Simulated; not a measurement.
# BaPtP: crystal structure

BaPtP in the cubic space group P2₁3; a = 6.520 Å. This is the relaxed structure, by PBE with D3(BJ) dispersion.

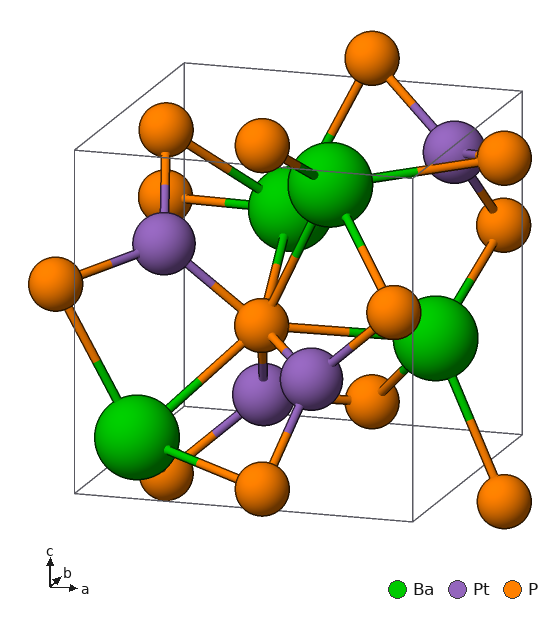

The frame is the conventional cell. Atoms beyond the cell are drawn where they complete the neighbours of those inside.

## Questions

1. How many P atoms surround each Ba, and how far away?
2. How many P atoms surround each Pt, and how are they arranged?
3. And seen from P: to which atoms is it bound?

## Answers

1. Four P, 3.14–3.25 Å away.
2. Three P, in a flat triangle, 2.35 Å away.
3. To four Ba and three Pt.

The run (cell relaxation, PBE+D3(BJ), BaPPt, 12 atoms, k-mesh 6×6×6, cutoff 420 eV) took 55 s on 8 threads of Arm Neoverse V1, shared host.
